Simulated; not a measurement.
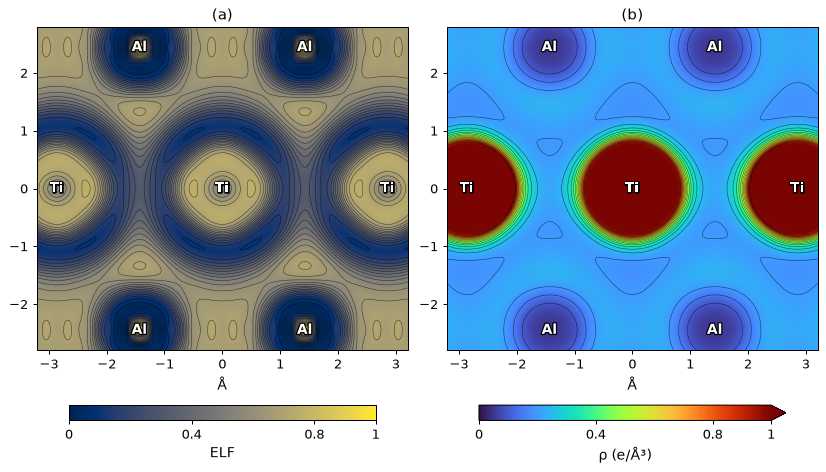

Figure. TiAl. (a) ELF; (b) valence pseudo-density on the (101̄) plane of the conventional cell.

Space group P4/mmm; computed without spin polarisation; PAW files of the earlier set (soft_1).

All numbers below come from DFT PBE, scalar-relativistic, plane waves, PAW.

Core electrons are frozen (PAW), and the valence fields are smoothed inside the atomic spheres.

```
CELL_PARAMETERS angstrom
2.85984 0.00000 0.00000
0.00000 2.85984 0.00000
0.00000 0.00000 3.96889
ATOMIC_POSITIONS crystal
Ti 0.00000 0.00000 0.00000
Al 0.50000 0.50000 0.50000
```

### What does the map show?

The section cuts through Ti and Al sites. Ti–Al (2.83 Å): ρ at the midpoint is about 0.2 e/Å³; the ELF is about 0.35 at the midpoint. Ti–Ti (2.86 Å): ρ is about 0.22 e/Å³ halfway; the ELF is about 0.30 at the midpoint. Al–Al (2.86 Å): ρ is about 0.22 e/Å³ halfway; the ELF peaks at about 0.70 between the atoms. Between the atoms the lowest density in this plane is 0.19 e/Å³. The features right at Ti lie inside the PAW spheres, where the map follows smoothed inner orbitals and isn't to be read closely.

Timing: the PBE single point behind this (2 atoms in its input) needed 14 s of wall time on one thread of Arm Neoverse V1, with a peak memory of 0.44 GiB. Launch command: `dft run input.yaml --threads 1 --pin off --max-ram 2048MiB --backend cpu --events-out ev --progress --plain --runs-dir out`. The host was shared with other jobs. The program was a development build.
